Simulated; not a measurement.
**Run report: Hf2N, phonon calculation**

Hf2N (P4₂/mnm, 6 atoms in the cell), computed with DFT LDA, scalar-relativistic, plane waves, PAW, no spin polarisation.

The structure derives from a Materials Project entry. It belongs to a series of runs on one base structure; here: phonons at volume × 1.02.

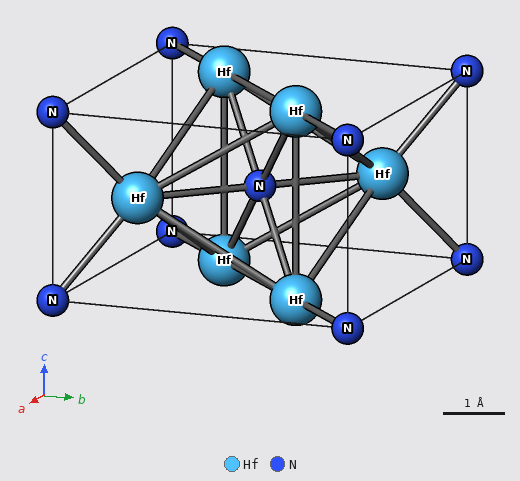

**Figure 1.** The structure (ball-and-stick view of the cell of the calculation, seen slightly off an axis). An atom can appear more than once, as a periodic image.

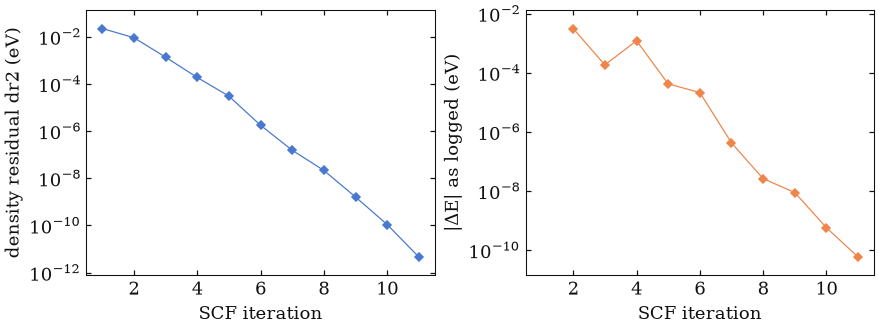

**Figure 2.** Convergence of the self-consistent field: density residual dr2 and size of the energy change against the SCF iteration. The residual falls at every step.

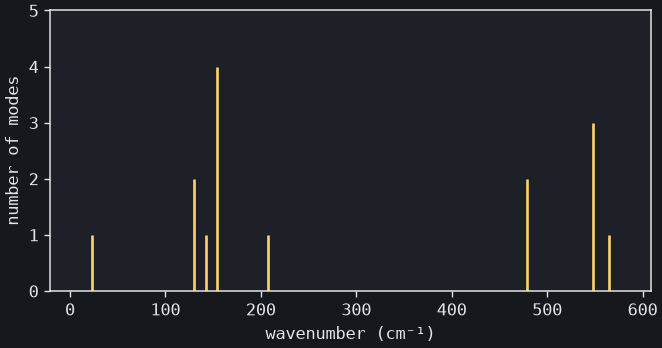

**Figure 3.** Optical phonons at the zone centre (no LO–TO term); neighbouring modes closer than 3 cm⁻¹ are counted in one stick. 15 modes from 23 to 565 cm⁻¹, none imaginary.

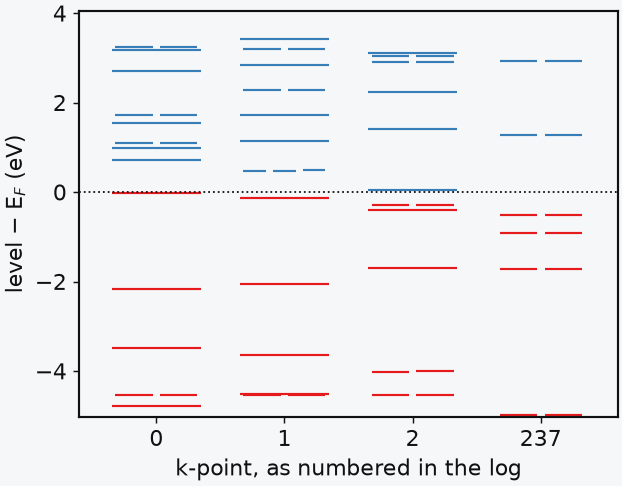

**Figure 4.** Kohn–Sham levels near the Fermi level (dotted) at the few k-points that the log prints; levels within 0.02 eV of each other stand side by side. The system is metallic on the full mesh.

These pictures come from the run below.

### Input
```yaml
crystal:
  lattice:
    - [5.2886798922, 0.0, 0.0]
    - [0.0, 5.2886798922, 0.0]
    - [0.0, 0.0, 3.2208747775]
  atoms:
    - { symbol: Hf, position: [0.2956087192, 0.2956087192, 0.0] }
    - { symbol: Hf, position: [0.7043912808, 0.7043912808, 0.0] }
    - { symbol: Hf, position: [0.7956087192, 0.2043912808, 0.5] }
    - { symbol: Hf, position: [0.2043912808, 0.7956087192, 0.5] }
    - { symbol: "N", position: [0.0, 0.0, 0.0] }
    - { symbol: "N", position: [0.5, 0.5, 0.5] }
basis:
  ecutwfc: 420
kpoints:
  mp_grid: { grid: [8, 8, 12] }
hamiltonian:
  xc: lda
scf:
  occupations: { method: fermi_dirac, width: 0.15 }
output:
  eigenvalues: true
phonons:
  method: dfpt
  eigenvectors: true
```

Command:
```bash
dft run input.yaml --threads 2 --pin off --max-ram 6144MiB --backend cpu --events-out ev --progress --plain --runs-dir out
```

### What the program printed
```
band count auto-derived: 70 (N_el = 114.0; filled up to band 57; 69 by the electrons, moments and atoms)
zone centre: on kpoints.mp_grid the ground state, and the responses unless they are solved on pairs of k-points, stand on 238 of the mesh's 768 k-points, reduced under 2 symmetry operations, with k and −k counted as one. Each operation leaves every solved displacement unchanged or reverses it
Engine: dft, x86_64-unknown-linux-gnu
Pseudopotentials: kind: paw
Pseudopotential: Hf, paw, valence charge 26, recommended cutoff 420 eV (normal), Hf.paw
Pseudopotential: N, paw, valence charge 5, recommended cutoff 420 eV (normal), N.paw
Functional definition: SPW92
  exchange = slater_x
  correlation = pw_c
Crystal: 6 atoms, lattice volume = 90.088 Å³
Basis set: ecut = 420 eV, 1795 PW (Γ), exchange–correlation on 72×72×48 points (8 copies of the dense FFT grid, shifted against one another)
Bands: 70, of which v1, the nominal top of the filled ones, is band 57 counted from 1 (56 counted from 0)
Symmetry: 16 space group operations
k-points: 238 of 768 (irreducible under 2 space group operations, time reversal used)
Non-local potential: Hf, projectors of the file, l = 0: 3, l = 1: 2, l = 2: 2, l = 3: 3
Non-local potential: N, projectors of the file, l = 0: 2, l = 1: 2, l = 2: 1
PAW form: soft (Blöchl's): semilocal exchange-correlation on the pseudo side does not see the compensation charge
PAW frozen core: Hf, regenerated for the run's functional, and the local potential with it (the file was generated under x = pbe(κ = 0.804, μ = 0.2195149727645171), c = pbe(β = 0.06672455060314922))
PAW frozen core: N, regenerated for the run's functional, and the local potential with it (the file was generated under x = pbe(κ = 0.804, μ = 0.2195149727645171), c = pbe(β = 0.06672455060314922))
PAW one-centre angular grid: Hf, 590 points (default); XC on 64 Gauss nodes
PAW one-centre angular grid: N, 110 points (default); XC on 64 Gauss nodes
Initial density: superposition of atomic densities (neutral atoms: chi_scale 0, normalization atom), corrected by the library's trained network
Initial wavefunctions: pseudopotential atomic-orbital guess
Functional: x = slater, c = lda
SCF iter   1: F=—  HF=-62663.587750 eV  |F-HF|=—  |Δ(HF+E_count)|=         —  Δρ=7.26e-3  dr2=2.21e-2  ethr=1.77e-3  ⟨swp⟩=4.7  Hψ=48525  notcnv=0  defer=113
preconditioner: auto → Kerker (q_TF=auto, 2.837 Å⁻¹)  [metal: Δε(μ)=0.019 eV  Ē_g=18.088 eV  σ=0.150 eV  W_gap=0.03  n_scr=38 (ndim 8)  ℏωp=40.3 eV  f_vac=0.000  D(μ)=2.50/eV (n_scr^D=10)]
SCF iter   2: F=—  HF=-62663.584633 eV  |F-HF|=—  |Δ(HF+E_count)|=   3.12e-3  Δρ=4.40e-3  dr2=9.00e-3  ethr=1.94e-5  ⟨swp⟩=2.8  Hψ=30227  notcnv=0  defer=95
SCF iter   3: F=—  HF=-62663.584450 eV  |F-HF|=—  |Δ(HF+E_count)|=   1.83e-4  Δρ=1.28e-3  dr2=1.35e-3  ethr=7.90e-6  ⟨swp⟩=2.0  Hψ=23256  notcnv=0  defer=95
SCF iter   4: F=—  HF=-62663.583252 eV  |F-HF|=—  |Δ(HF+E_count)|=   1.20e-3  Δρ=4.85e-4  dr2=1.86e-4  ethr=1.18e-6  ⟨swp⟩=2.0  Hψ=29898  notcnv=0  defer=95
SCF iter   5: F=—  HF=-62663.583210 eV  |F-HF|=—  |Δ(HF+E_count)|=   4.18e-5  Δρ=2.18e-4  dr2=3.01e-5  ethr=1.63e-7  ⟨swp⟩=2.0  Hψ=25832  notcnv=0  defer=95
SCF iter   6: F=—  HF=-62663.583189 eV  |F-HF|=—  |Δ(HF+E_count)|=   2.13e-5  Δρ=4.44e-5  dr2=1.75e-6  ethr=2.64e-8  ⟨swp⟩=2.0  Hψ=29914  notcnv=0  defer=95
SCF iter   7: F=—  HF=-62663.583188 eV  |F-HF|=—  |Δ(HF+E_count)|=   4.23e-7  Δρ=1.08e-5  dr2=1.53e-7  ethr=1.53e-9  ⟨swp⟩=2.0  Hψ=26596  notcnv=0  defer=95
SCF iter   8: F=—  HF=-62663.583188 eV  |F-HF|=—  |Δ(HF+E_count)|=   2.60e-8  Δρ=4.48e-6  dr2=2.13e-8  ethr=1.34e-10  ⟨swp⟩=2.0  Hψ=29916  notcnv=0  defer=95
SCF iter   9: F=—  HF=-62663.583188 eV  |F-HF|=—  |Δ(HF+E_count)|=   8.83e-9  Δρ=1.08e-6  dr2=1.60e-9  ethr=1.87e-11  ⟨swp⟩=2.0  Hψ=26200  notcnv=0  defer=95
SCF iter  10: F=—  HF=-62663.583188 eV  |F-HF|=—  |Δ(HF+E_count)|=  5.68e-10  Δρ=2.81e-7  dr2=1.08e-10  ethr=1.41e-12  ⟨swp⟩=2.1  Hψ=29971  notcnv=0  defer=95
SCF iter  11: F=-62663.583188 eV  HF=-62663.583188 eV  |F-HF|=3.64e-11  |Δ(HF+E_count)|=  5.82e-11  Δρ=6.84e-8  dr2=4.57e-12  ethr=1.00e-12  ⟨swp⟩=4.9  Hψ=133376  notcnv=0
SCF 1 converged in 11 iterations: F = -62663.583188 eV  dr2 = 4.57e-12
  Residual-converged pass: ⟨swp⟩=1.4  Hψ=18408  notcnv=2  max |occ|·‖R‖ = 1.1e-7 eV (tolerance 1.0e-8 eV)  dr2=4.57e-12  dr2_onsite=3.70e-12  max |Δocc| = 1.2e-13
  greatest PAW one-centre occupation: 0.998 electrons in one spin orbital (limit 2), on the Hf atom at site 1 (counted from 0), in its partial waves of l = 3
DFPT response loops at Γ: preconditioner auto → Kerker (q_TF=auto, 2.837 Å⁻¹) (partly filled bands, converged f_vac=0.000); β = 1.00, the filter's whole step (`scf.mixing.beta` (0.50) is not read by the response loops under this deck's `scf.mixing.preconditioner`; to damp them name `kerker` or `kerker_dos`, under which they read `scf.mixing.beta`, and type it under 1.00, their step now; both keys bind the ground state too); Broyden in place of MSR1
SCF converged after 11 iterations
Free energy (F): -62663.583188 eV
Harris-Foulkes:  -62663.583188 eV  (|F-HF|=3.64e-11)
Internal energy: -62663.394765 eV  (E = F + TS)
E sigma→0 (E₀):  -62663.488977 eV
Entropy (-TS):   -0.188423 eV (-31.404 meV/atom)
Fermi energy:    21.110692 eV
--- Per-component energies (eV) ---
  E_band       = 399.281118
  E_kinetic    = 1966.115500
  E_local      = -19844.573282  (includes V_loc(G=0)·N_el)
  E_nonlocal   = -4836.439539
  E_hartree    = 9360.153652
  E_xc         = -1312.696708
  E_vxc        = -1223.193027  (∫ρ·V_xc dr)
  E_paw        = -26979.887159  (= ΣΔE_a)
  E_vpaw       = 5617.064104  (= ΣTr[D̂ρ^β])
  E_aug_tail   = 0.000182  (compensation charges beyond the density's cutoff)
  E_ewald      = -21026.056470
  E_core_change = 9.989058  (= ΣΔE_core)
  E_smearing   = -0.188423  (= −TS)
  E_closure    = -0.000000  (closes the sum)
  Σ components = -62663.583188   (vs F -62663.583188, Δ=0.00e0)
--- Band table (eV; the first three rows and the last of 238) ---
  k-point 0: bands = ["-40.5349", "-40.4647", "-40.4647", "-40.4342", "-10.0712", "-9.5498", "-9.4839", "-9.4839", "-9.2474", "-9.0890", "-8.9982", "-8.9982", "-8.8681", "-8.8681", "-8.8672", "-8.8292", "5.0101", "6.8775", "9.4634", "9.4691", "9.4691", "9.4865", "9.5006", "9.5113", "9.5113", "9.5134", "9.5134", "9.5162", "9.5221", "9.5225", "9.5268", "9.5269", "9.5269", "9.5406", "9.5429", "9.5429", "9.5544", "9.5544", "9.5545", "9.5564", "9.5642", "9.5808", "9.5815", "9.5927", "9.5927", "9.6332", "14.2729", "14.2729", "15.5078", "16.3321", "16.5716", "16.5716", "17.6247", "18.9400", "21.0878", "21.8389", "22.0959", "22.2204", "22.2204", "22.6479", "22.8289", "22.8289", "23.8279", "24.2966", "24.3614", "24.3614", "27.2456", "27.2456", "27.7721", "27.8086"]
  k-point 1: bands = ["-40.5320", "-40.4636", "-40.4636", "-40.4347", "-10.0529", "-9.5355", "-9.4709", "-9.4709", "-9.2694", "-9.1017", "-9.0284", "-9.0284", "-8.9061", "-8.8742", "-8.8742", "-8.8391", "5.0704", "6.8676", "9.4666", "9.4725", "9.4725", "9.4892", "9.4997", "9.5066", "9.5066", "9.5134", "9.5134", "9.5184", "9.5185", "9.5200", "9.5285", "9.5311", "9.5311", "9.5411", "9.5411", "9.5438", "9.5527", "9.5561", "9.5561", "9.5571", "9.5669", "9.5793", "9.5807", "9.5899", "9.5899", "9.6301", "14.4006", "14.4006", "15.2837", "16.5762", "16.5762", "16.5970", "17.4800", "19.0683", "20.9849", "21.5911", "21.5911", "21.6065", "22.2520", "22.8331", "23.3911", "23.3911", "23.9603", "24.3077", "24.3077", "24.5297", "27.3392", "27.3392", "27.5403", "27.7257"]
  k-point 2: bands = ["-40.5237", "-40.4603", "-40.4603", "-40.4365", "-10.0002", "-9.4938", "-9.4332", "-9.4332", "-9.3266", "-9.1438", "-9.1086", "-9.1086", "-9.0082", "-8.8948", "-8.8948", "-8.8687", "5.2367", "6.8311", "9.4757", "9.4819", "9.4819", "9.4968", "9.4976", "9.4976", "9.4986", "9.5123", "9.5151", "9.5153", "9.5153", "9.5239", "9.5325", "9.5325", "9.5338", "9.5422", "9.5422", "9.5464", "9.5476", "9.5588", "9.5591", "9.5591", "9.5635", "9.5786", "9.5829", "9.5829", "9.5875", "9.6210", "14.7483", "14.7483", "14.9369", "16.5831", "16.5831", "17.1011", "17.1062", "19.4103", "20.7190", "20.8151", "20.8151", "21.1677", "22.5346", "23.3557", "24.0122", "24.0122", "24.1533", "24.1533", "24.2290", "25.1947", "27.1022", "27.4770", "27.4770", "27.5262"]
  k-point 237: bands = ["-40.4651", "-40.4651", "-40.4485", "-40.4485", "-9.8979", "-9.8979", "-9.6484", "-9.6484", "-9.1340", "-9.1340", "-9.1021", "-9.1021", "-9.0912", "-9.0912", "-8.9513", "-8.9513", "6.1480", "6.1480", "9.4931", "9.4931", "9.5119", "9.5119", "9.5131", "9.5131", "9.5149", "9.5149", "9.5179", "9.5179", "9.5183", "9.5183", "9.5325", "9.5325", "9.5428", "9.5428", "9.5429", "9.5429", "9.5480", "9.5480", "9.5598", "9.5598", "9.5616", "9.5616", "9.5636", "9.5636", "9.5998", "9.5998", "15.3730", "15.3730", "15.6324", "15.6324", "16.1314", "16.1314", "19.3864", "19.3864", "20.1877", "20.1877", "20.6014", "20.6014", "22.3833", "22.3833", "24.0437", "24.0437", "25.7307", "25.7307", "26.8322", "26.8322", "27.4303", "27.4303", "27.8896", "27.8896"]
--- Phonons (Γ-DFPT): 4 representative perturbations + reference, on 238 of 768 k-points (Σ response iterations 16) ---
  k mesh reduced under 2 symmetry operations, with k and −k counted as one. Each operation leaves every solved displacement unchanged or reverses it
  ASR residual: 3.231e-4 → 0.000e0 eV/Å²; symmetrization residual: 1.725e-6 eV/Å²
  ASR residual per site (eV/Å²): 3.23e-4 3.23e-4 3.23e-4 3.23e-4 8.75e-5 8.75e-5
  Γ frequencies (cm⁻¹): 0.00 0.00 0.00 22.77 129.66 129.66 142.62 153.09 154.47 154.48 154.48 207.75 478.52 478.52 546.05 548.76 548.76 565.04
  non-analytic LO–TO correction: not included (Born effective charges unavailable; polar crystals: no LO–TO splitting at Γ)
```

### Summary

```csv
quantity,value
outcome,converged
space group (tolerance 0.01 Å),P4₂/mnm (136)
electrons treated,114
free energy,−62663.5832 eV
Fermi energy,21.111 eV
gap on the k-point mesh,none (metallic)
hardware,"2 threads of Intel Xeon @ 2.50GHz (Skylake/Cascade Lake), 189 GiB of memory available, shared host"
wall time,18 min (CPU time 35 min)
peak memory,3.9 GiB
```

Results for this metal are sensitive to the k-point mesh. Spin–orbit coupling is left out, which matters for Hf.
